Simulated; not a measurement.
## The substitutional impurity Si_P in KPF6 (R-3) at charge −1

One charge state (−1) of a substitutional impurity in KPF6 (R-3), run in a cell of 64 host atoms with 1 P taken out and 1 Si put in.

Method: plane-wave PAW DFT, PBEsol; relaxation and single points of a defect supercell at fixed charge in a uniform background.

## (1) Set-up

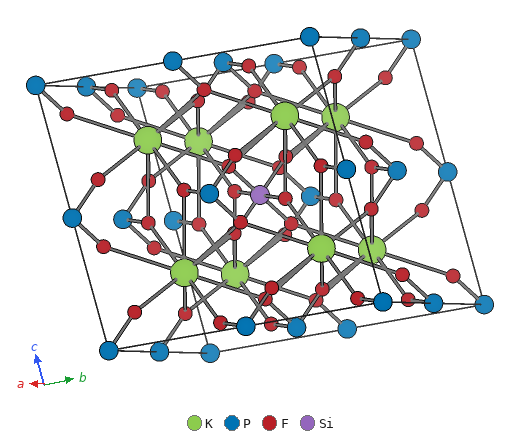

The cell as given, from a free direction (potassium green, phosphorus blue, fluorine red, silicon purple). Bonds to atoms that aren't drawn are left out. Some periodic images of atoms are drawn too.

The cell holds 64 atoms: 8 K, 7 P, 48 F and 1 Si. Its edges and angles: a = 9.665 Å, b = 9.665 Å, c = 9.665 Å, α = 98.2°, β = 98.2°, γ = 98.2°. It derives from KPF6 (space group R-3). Nearest the centre at fractional (0.500, 0.500, 0.500): Si58 at 0.00 Å, F52 at 1.63 Å, F32 at 1.63 Å, F43 at 1.63 Å, F23 at 1.63 Å, F14 at 1.63 Å, F37 at 1.63 Å, K57 at 3.54 Å. The cell carries charge −1.

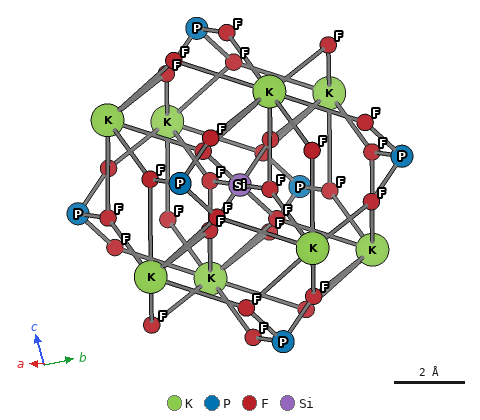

The atoms within 5 Å of the centre.

As a file:

```xyz
64
Lattice="7.3059 4.2181 4.7174 -7.3059 4.2181 4.7174 0.0000 -8.4361 4.7174" Properties=species:S:1:pos:R:3 pbc="T T T"
K     0.0000    0.0000    3.5380
P     0.0000    0.0000    0.0000
F    -2.4695    1.5192    3.3042
F    -0.0809   -2.8983    3.3042
F    -2.5505   -1.3791    3.7719
F     0.0809    2.8983    3.7719
F     2.4695   -1.5192    3.7719
F     2.5505    1.3791    3.3042
K     0.0000   -4.2181    5.8967
P     0.0000   -4.2181    2.3587
F    -2.4695   -2.6988    5.6629
F    -0.0809   -7.1163    5.6629
F    -2.5505   -5.5971    6.1306
F     0.0809   -1.3198    6.1306
F     2.4695   -5.7373    6.1306
F     2.5505   -2.8390    5.6629
K    -3.6529    2.1090    5.8967
P    -3.6529    2.1090    2.3587
F    -6.1225    3.6283    5.6629
F    -3.7339   -0.7893    5.6629
F    -6.2034    0.7300    6.1306
F    -3.5720    5.0073    6.1306
F    -1.1834    0.5898    6.1306
F    -1.1025    3.4881    5.6629
K    -3.6529   -2.1090    8.2554
P    -3.6529   -2.1090    4.7174
F    -6.1225   -0.5898    8.0216
F    -3.7339   -5.0073    8.0216
F    -6.2034   -3.4881    8.4893
F    -3.5720    0.7893    8.4893
F    -1.1834   -3.6283    8.4893
F    -1.1025   -0.7300    8.0216
K     3.6529    2.1090    5.8967
P     3.6529    2.1090    2.3587
F     1.1834    3.6283    5.6629
F     3.5720   -0.7893    5.6629
F     1.1025    0.7300    6.1306
F     3.7339    5.0073    6.1306
F     6.1225    0.5898    6.1306
F     6.2034    3.4881    5.6629
K     3.6529   -2.1090    8.2554
P     3.6529   -2.1090    4.7174
F     1.1834   -0.5898    8.0216
F     3.5720   -5.0073    8.0216
F     1.1025   -3.4881    8.4893
F     3.7339    0.7893    8.4893
F     6.1225   -3.6283    8.4893
F     6.2034   -0.7300    8.0216
K     0.0000    4.2181    8.2554
P     0.0000    4.2181    4.7174
F    -2.4695    5.7373    8.0216
F    -0.0809    1.3198    8.0216
F    -2.5505    2.8390    8.4893
F     0.0809    7.1163    8.4893
F     2.4695    2.6988    8.4893
F     2.5505    5.5971    8.0216
K     0.0000    0.0000   10.6141
Si    0.0000    0.0000    7.0761
F    -2.4695    1.5192   10.3803
F    -0.0809   -2.8983   10.3803
F    -2.5505   -1.3791   10.8480
F     0.0809    2.8983   10.8480
F     2.4695   -1.5192   10.8480
F     2.5505    1.3791   10.3803
```

The host's dielectric constants go in as inputs: (1.88, 1.88, 1.92) for the electrons alone, (7.64, 7.64, 5.17) with the ions, computed on the host (DFPT, PBEsol).

The cell's shortest repeat is 9.7 Å.

## (2) Relaxation, PBEsol

Random displacements of about 0.03 Å break the site symmetry at the start, so that the relaxation can reach a distorted minimum if there is one. Forces are taken at one point at (¼, ¼, ¼). The cell holds 1 electron more than the neutral one, with a uniform background that keeps it neutral on the whole.

Contents of qm1.relax/input.yaml:

```yaml
crystal:
  lattice:
    - [3.65294298, 2.10902761, 2.35869557]
    - [-3.65294298, 2.10902761, 2.35869557]
    - [0.0, -4.21805522, 2.35869557]
  atoms:
    - { symbol: K, position: [0.5, 0.5, 0.5] }
    - { symbol: P, position: [0.0, 0.0, 0.0] }
    - { symbol: F, position: [0.24899483, 0.92503077, 0.22684005] }
    - { symbol: F, position: [0.22684005, 0.24899483, 0.92503077] }
    - { symbol: F, position: [0.07496923, 0.77315995, 0.75100517] }
    - { symbol: F, position: [0.77315995, 0.75100517, 0.07496923] }
    - { symbol: F, position: [0.75100517, 0.07496923, 0.77315995] }
    - { symbol: F, position: [0.92503077, 0.22684005, 0.24899483] }
  supercell: [2, 2, 2]
  defects: [{ substitution: { at: 57, symbol: Si } }]
total_charge: -1
basis:
  ecutwfc: 420
  xc_grid: 2
hamiltonian:
  xc: pbesol
kpoints:
  mp_grid: { grid: [1, 1, 1], shift: [0.25, 0.25, 0.25] }
scf:
  occupations: { method: fixed }
  max_iter: 80
output:
  forces: true
  charged_corrections: { epsilon: [1.88, 1.88, 1.92], static_epsilon: [7.64, 7.64, 5.17] }
relax:
  f_tol: 0.01
  max_steps: 80
  random_displacement: { amplitude: 0.03, seed: 8060 }
checkpoint:
  write: "../qm1.relax.run"
  compress: false
  write_wavefunctions: true
  write_every: 100000
```

Launch:

```bash
dft run input.yaml --threads 2 --pin off --max-ram 3768MiB --backend cpu --events-out ev --progress --plain --runs-dir out
```

Numbers of over 12 decimals in the logs are rounded to 6 here.

The program printed:

```text
[... repeated set-up lines and file paths are left out, and long positions are rounded to six places ...]
Engine: dft, aarch64-unknown-linux-gnu
Pseudopotentials: kind: paw
Pseudopotential: K, paw, valence charge 9, recommended cutoff 420 eV (normal), K.paw
Pseudopotential: P, paw, valence charge 5, recommended cutoff 420 eV (normal), P.paw
Pseudopotential: F, paw, valence charge 7, recommended cutoff 420 eV (normal), F.paw
Pseudopotential: Si, paw, valence charge 4, recommended cutoff 420 eV (normal), Si.paw
Functional definition: PBEsol
  exchange = pbesol_x
  correlation = pbesol_c
Crystal: 64 atoms, lattice volume = 872.245 Å³
Basis set: ecut = 420 eV, 17013 PW (Γ), exchange–correlation on 144×144×144 points (8 copies of the dense FFT grid, shifted against one another)
Bands: 288, of which v1, the nominal top of the filled ones, is band 224 counted from 1 (223 counted from 0)
Symmetry: 1 space group operations
k-points: 1
Non-local potential: K, projectors of the file, l = 0: 3, l = 1: 2, l = 2: 2
Non-local potential: P, projectors of the file, l = 0: 2, l = 1: 2, l = 2: 2
Non-local potential: F, projectors of the file, l = 0: 2, l = 1: 2, l = 2: 1
Non-local potential: Si, projectors of the file, l = 0: 2, l = 1: 2, l = 2: 2
PAW form: soft (Blöchl's): semilocal exchange-correlation on the pseudo side does not see the compensation charge
PAW frozen core: K, regenerated for the run's functional, and the local potential with it (the file was generated under x = pbe(κ = 0.804, μ = 0.219515), c = pbe(β = 0.066725))
PAW frozen core: P, regenerated for the run's functional, and the local potential with it (the file was generated under x = pbe(κ = 0.804, μ = 0.219515), c = pbe(β = 0.066725))
PAW frozen core: F, regenerated for the run's functional, and the local potential with it (the file was generated under x = pbe(κ = 0.804, μ = 0.219515), c = pbe(β = 0.066725))
PAW frozen core: Si, regenerated for the run's functional, and the local potential with it (the file was generated under x = pbe(κ = 0.804, μ = 0.219515), c = pbe(β = 0.066725))
PAW one-centre angular grid: K, 110 points (default); XC on 64 Gauss nodes
PAW one-centre angular grid: P, 110 points (default); XC on 64 Gauss nodes
PAW one-centre angular grid: F, 110 points (default); XC on 64 Gauss nodes
PAW one-centre angular grid: Si, 110 points (default); XC on 64 Gauss nodes
Initial density: superposition of atomic densities (neutral atoms scaled as one to the charged cell's electrons: chi_scale 0, normalization atom), corrected by the library's trained network
Initial wavefunctions: pseudopotential atomic-orbital guess
Functional: x = pbesol(κ = 0.804, μ = 0.123457), c = pbesol(β = 0.046)
SCF iter   1: F=—  HF=-56396.186645 eV  |F-HF|=—  |Δ(HF+E_count)|=         —  Δρ=1.75e-2  dr2=1.62e0  ethr=1.77e-3  ⟨swp⟩=6.0  Hψ=1063  notcnv=0  defer=61
preconditioner: auto → Resta (q_TF=auto, 2.442 Å⁻¹)  ε∞=2.8  [insulator: Δε(μ)=5.915 eV  Ē_g=19.944 eV  n_scr=212 (ndim 8)  ℏωp=26.6 eV  f_vac=0.188  ε∞_Penn≈2.8]
SCF iter   2: F=—  HF=-56395.663340 eV  |F-HF|=—  |Δ(HF+E_count)|=   5.23e-1  Δρ=2.43e-3  dr2=7.09e-2  ethr=3.61e-4  ⟨swp⟩=3.0  Hψ=492  notcnv=0  defer=62
SCF iter   3: F=—  HF=-56395.648665 eV  |F-HF|=—  |Δ(HF+E_count)|=   1.47e-2  Δρ=1.18e-3  dr2=2.57e-2  ethr=1.58e-5  ⟨swp⟩=3.0  Hψ=372  notcnv=0  defer=62
SCF iter   4: F=—  HF=-56395.641231 eV  |F-HF|=—  |Δ(HF+E_count)|=   7.43e-3  Δρ=4.59e-4  dr2=3.95e-3  ethr=5.75e-6  ⟨swp⟩=3.0  Hψ=401  notcnv=0  defer=62
SCF iter   5: F=—  HF=-56395.640061 eV  |F-HF|=—  |Δ(HF+E_count)|=   1.17e-3  Δρ=3.62e-4  dr2=7.64e-4  ethr=8.82e-7  ⟨swp⟩=2.0  Hψ=510  notcnv=0  defer=62
SCF iter   6: F=—  HF=-56395.641683 eV  |F-HF|=—  |Δ(HF+E_count)|=   1.62e-3  Δρ=5.34e-5  dr2=2.16e-5  ethr=1.71e-7  ⟨swp⟩=2.0  Hψ=454  notcnv=0  defer=61
SCF iter   7: F=—  HF=-56395.641698 eV  |F-HF|=—  |Δ(HF+E_count)|=   1.44e-5  Δρ=2.85e-5  dr2=4.16e-6  ethr=5.58e-10  ⟨swp⟩=6.0  Hψ=977  notcnv=0
SCF iter   8: F=-56395.641698 eV  HF=-56395.641697 eV  |F-HF|=1.59e-7  |Δ(HF+E_count)|=   2.96e-7  Δρ=7.05e-6  dr2=3.13e-7  ethr=5.58e-10  ⟨swp⟩=5.0  Hψ=857  notcnv=0
SCF 1 converged in 8 iterations: F = -56395.641698 eV  dr2 = 3.13e-7
  greatest PAW one-centre occupation: 0.986 electrons in one spin orbital (limit 2), on the K atom at site 56 (counted from 0), in its partial waves of l = 0
relax step   1: F+E_penalty+E_count = -56395.64169759 eV  Δ(F+E_penalty+E_count) = +0.000e0 eV  max|allowed force component| = 2.892e0 eV/Å  Δτ_max = 0.0000 Å  (8 SCF iters, dr2 threshold 2.50e-6 eV, accepted)
[... the SCF cycles and remarks between the steps are left out from here to the last step ...]
relax step   2: F+E_penalty+E_count = -56396.76588516 eV  Δ(F+E_penalty+E_count) = -1.124e0 eV  max|allowed force component| = 1.630e0 eV/Å  Δτ_max = 0.1965 Å  (7 SCF iters, dr2 threshold 1.00e-4 eV, accepted)
relax step   3: F+E_penalty+E_count = -56397.26748404 eV  Δ(F+E_penalty+E_count) = -5.016e-1 eV  max|allowed force component| = 5.945e-1 eV/Å  Δτ_max = 0.1166 Å  (6 SCF iters, dr2 threshold 1.00e-4 eV, accepted)
relax step   4: F+E_penalty+E_count = -56397.31582232 eV  Δ(F+E_penalty+E_count) = -4.834e-2 eV  max|allowed force component| = 4.269e-2 eV/Å  Δτ_max = 0.0598 Å  (5 SCF iters, dr2 threshold 4.70e-5 eV, accepted)
relax step   5: F+E_penalty+E_count = -56397.31582869 eV  Δ(F+E_penalty+E_count) = -6.361e-6 eV  max|allowed force component| = 4.110e-2 eV/Å  Δτ_max = 0.0000 Å  (5 SCF iters, accepted)
relax step   6: F+E_penalty+E_count = -56397.31711442 eV  Δ(F+E_penalty+E_count) = -1.286e-3 eV  max|allowed force component| = 1.506e-2 eV/Å  Δτ_max = 0.0336 Å  (7 SCF iters, dr2 threshold 1.06e-7 eV, accepted)
SCF iter   1: F=—  HF=-56397.318623 eV  |F-HF|=—  |Δ(HF+E_count)|=         —  Δρ=1.26e-3  dr2=8.20e-3  ethr=2.91e-5  ⟨swp⟩=5.0  Hψ=562  notcnv=0  defer=61
SCF iter   2: F=—  HF=-56397.316386 eV  |F-HF|=—  |Δ(HF+E_count)|=   2.24e-3  Δρ=5.72e-4  dr2=1.35e-3  ethr=1.83e-6  ⟨swp⟩=2.0  Hψ=323  notcnv=0  defer=61
SCF iter   3: F=—  HF=-56397.316049 eV  |F-HF|=—  |Δ(HF+E_count)|=   3.36e-4  Δρ=1.18e-4  dr2=7.43e-5  ethr=3.02e-7  ⟨swp⟩=2.0  Hψ=393  notcnv=0  defer=61
SCF iter   4: F=—  HF=-56397.317908 eV  |F-HF|=—  |Δ(HF+E_count)|=   1.86e-3  Δρ=6.58e-5  dr2=2.22e-5  ethr=1.66e-8  ⟨swp⟩=2.0  Hψ=455  notcnv=0  defer=61
SCF iter   5: F=—  HF=-56397.317903 eV  |F-HF|=—  |Δ(HF+E_count)|=   4.68e-6  Δρ=1.58e-5  dr2=1.29e-6  ethr=4.96e-9  ⟨swp⟩=2.0  Hψ=437  notcnv=0  defer=61
SCF iter   6: F=-56397.317904 eV  HF=-56397.317904 eV  |F-HF|=4.14e-9  |Δ(HF+E_count)|=   1.10e-6  Δρ=4.08e-6  dr2=9.62e-8  ethr=2.23e-11  ⟨swp⟩=3.0  Hψ=1128  notcnv=0
SCF 7 converged in 6 iterations: F = -56397.317904 eV  dr2 = 9.62e-8
relax step   7: F+E_penalty+E_count = -56397.31790439 eV  Δ(F+E_penalty+E_count) = -7.900e-4 eV  max|allowed force component| = 1.324e-3 eV/Å  Δτ_max = 0.0122 Å  (6 SCF iters, accepted)
NSCF: frozen V_eff on 1 k-points
the band table was solved once a step of the walk had ended and its energy, with any forces and stress, was formed, with the checks that follow a solve (1347 applications of the Hamiltonian). They found nothing against the state; [...]
SCF converged after 6 iterations
Free energy (F): -56397.317904 eV
Harris-Foulkes:  -56397.317904 eV  (|F-HF|=4.14e-9)
Internal energy: -56397.317904 eV  (E = F + TS)
E sigma→0 (E₀):  -56397.317904 eV
Fermi energy:    1.415351 eV
--- Per-component energies (eV) ---
  E_band       = -3451.518562
  E_kinetic    = 12595.094907
  E_local      = -37869.050133  (includes V_loc(G=0)·N_el)
  E_nonlocal   = 3866.668282
  E_hartree    = 14050.306763
  E_xc         = -5351.255842
  E_vxc        = -6685.326214  (∫ρ·V_xc dr)
  E_paw        = -19773.424679  (= ΣΔE_a)
  E_vpaw       = -3459.637245  (= ΣTr[D̂ρ^β])
  E_aug_tail   = 0.099132  (compensation charges beyond the density's cutoff)
  E_ewald      = -23919.010896
  E_core_change = 3.254561  (= ΣΔE_core)
  E_smearing   = -0.000000  (= −TS)
  E_closure    = -0.000000  (closes the sum)
  E_deformation_potential = -10.867224  (in the stress; not in F)
  Σ components = -56397.317904   (vs F -56397.317904, Δ=0.00e0)
--- Forces (eV/Å), atoms counted from 1 ---
  atom   1  K      0.00025619     0.00017642     0.00047639
  atom   2  P     -0.00032365    -0.00022109     0.00022643
  [... 11 atoms left out ...]
  atom  14  F     -0.00038325    -0.00047149     0.00108535
  [... 8 atoms left out ...]
  atom  23  F     -0.00059455     0.00046809     0.00076541
  [... 8 atoms left out ...]
  atom  32  F     -0.00096734    -0.00030046    -0.00094328
  [... 4 atoms left out ...]
  atom  37  F      0.00050728     0.00036645     0.00071387
  [... 5 atoms left out ...]
  atom  43  F      0.00025437    -0.00046904    -0.00071513
  [... 8 atoms left out ...]
  atom  52  F     -0.00016075     0.00063766    -0.00070800
  [... 2 atoms left out ...]
  atom  55  F     -0.00113965    -0.00038699     0.00041914
  [... 1 atom left out ...]
  atom  57  K      0.00013993    -0.00006292    -0.00054282
  atom  58  Si     0.00024955     0.00017161     0.00017713
  [... 6 atoms left out ...]
  max |Σ_I F_I| component: 1.55e-5 eV/Å
--- Charged-cell corrections in eV (Makov–Payne, q = -1.000 e, ε = [7.640, 7.640, 5.170]) ---
  F (periodic)     = -56397.317904  (uncorrected; the corrections below are reported, never added to it)
  E_corr1          = +0.318792  (monopole, q²α_M/2ε̄L, of the cell on which ε is isotropic)
  F Makov-Payne    = -56396.999113  (F + E_corr1; no measured alignment; for a localised charge, not one spread in a band: unchecked)
  no potential alignment in this run, which stands beside a crystal: run the host's input off dft write-host-input, and read the two finished runs by dft place-levels (neither reads a slab, a wire or a sheet, whose cell leaves a vacuum)
--- Band table (eV) ---
  k-point 0: bands = ["-25.1448", "-25.1435", "-25.1434", "-25.1382", [... 280 left out ...] "13.5003", "13.6635", "13.6637", "13.6964"]
--- Relaxed structure (7 steps of the walk, 7 accepted, 0 SCFs on fresh bases) ---
  F+E_penalty+E_count = -56397.31790439 eV   max|allowed force component| = 1.324e-3 eV/Å
  atoms:
    - { symbol: K, position: [0.262584, 0.262374, 0.262138] }
    - { symbol: P, position: [0.000225, 0.000331, -0.000961] }
    [... 11 atoms left out ...]
    - { symbol: F, position: [0.380424, 0.369270, 0.538457] }
    [... 8 atoms left out ...]
    - { symbol: F, position: [0.369615, 0.538452, 0.380088] }
    [... 8 atoms left out ...]
    - { symbol: F, position: [0.461474, 0.619455, 0.630250] }
    [... 4 atoms left out ...]
    - { symbol: F, position: [0.538766, 0.380039, 0.369255] }
    [... 5 atoms left out ...]
    - { symbol: F, position: [0.630618, 0.461053, 0.619419] }
    [... 8 atoms left out ...]
    - { symbol: F, position: [0.619800, 0.630206, 0.461015] }
    [... 2 atoms left out ...]
    - { symbol: F, position: [0.876550, 0.536552, 0.385051] }
    [... 1 atom left out ...]
    - { symbol: K, position: [0.737655, 0.737388, 0.737103] }
    - { symbol: Si, position: [0.500114, 0.499742, 0.499756] }
    [... 6 atoms left out ...]
```

Run time: 2.5 min. Hardware: 2 threads of Arm Neoverse V2, shared host; peak memory 1.6 GiB.

The steps of the relaxation:

| step | energy less that of the first step (eV) | largest force component (eV/Å) |
| --- | --- | --- |
| 1 | 0.0000 | 2.8916 |
| 2 | -1.1242 | 1.6303 |
| 3 | -1.6258 | 0.5945 |
| 4 | -1.6741 | 0.0427 |
| 5 | -1.6741 | 0.0411 |
| 6 | -1.6754 | 0.0151 |
| 7 | -1.6762 | 0.0013 |

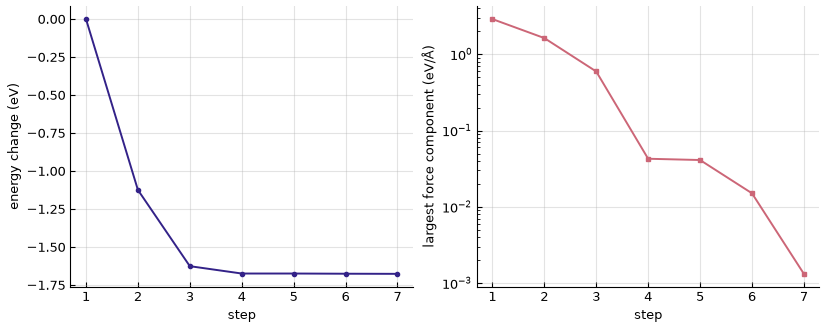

Energy and largest force along the relaxation.

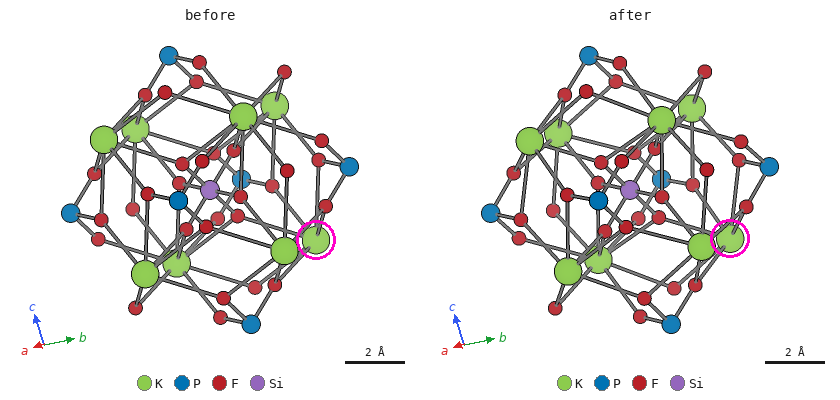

Before and after: the atoms that start within 5 Å of the centre. K17, which moves most, is ringed if it is among them.

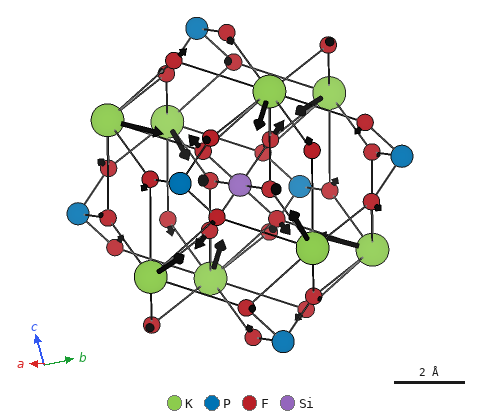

Displacements in the relaxation from the typed sites near the centre, exaggerated, the mean shift taken out; the longest in the cell stands for 0.21 Å.

The atoms that moved most (Å, from the sites as typed, ahead of the random displacement, the mean shift of all atoms taken out):

| atom | dx | dy | dz | length |
| --- | --- | --- | --- | --- |
| K17 | 0.174 | -0.116 | -0.003 | 0.210 |
| K49 | -0.011 | -0.209 | 0.002 | 0.209 |
| K25 | 0.186 | 0.093 | 0.005 | 0.208 |
| K33 | -0.185 | -0.095 | -0.003 | 0.208 |
| K9 | 0.013 | 0.205 | -0.006 | 0.206 |
| K41 | -0.173 | 0.111 | 0.005 | 0.206 |
| K57 | 0.001 | 0.000 | -0.177 | 0.177 |
| K1 | 0.000 | -0.001 | 0.177 | 0.177 |

The largest force component ends at 0.0013 eV/Å, within the tolerance of 0.01 eV/Å. The energy fell by 1.68 eV, counted from the randomly displaced start.

Neighbours of Si58 at the end:

| atom | distance (Å) |
| --- | --- |
| F14 | 1.706 |
| F43 | 1.706 |
| F32 | 1.706 |
| F37 | 1.706 |
| F23 | 1.706 |
| F52 | 1.706 |
| K1 | 3.361 |
| K57 | 3.361 |

(Part 1 of 2 ends here.)

[Logs are printed without paths, hosts, clocks, repeated set-up lines and the standing remarks that a program may print on its own settings, such as how far it seeks lower states.]

[Hosts, paths, dates, database ids (printed as entryN), source tags and the programs' standing remarks are cut or masked in the printed files.]

[A defect's name tells the site on which it was built; relaxed atoms can leave that site.]

[For some hosts the program warned that the k-mesh of the response run may be too coarse for force constants and the static dielectric constant; such warnings are not shown here.]
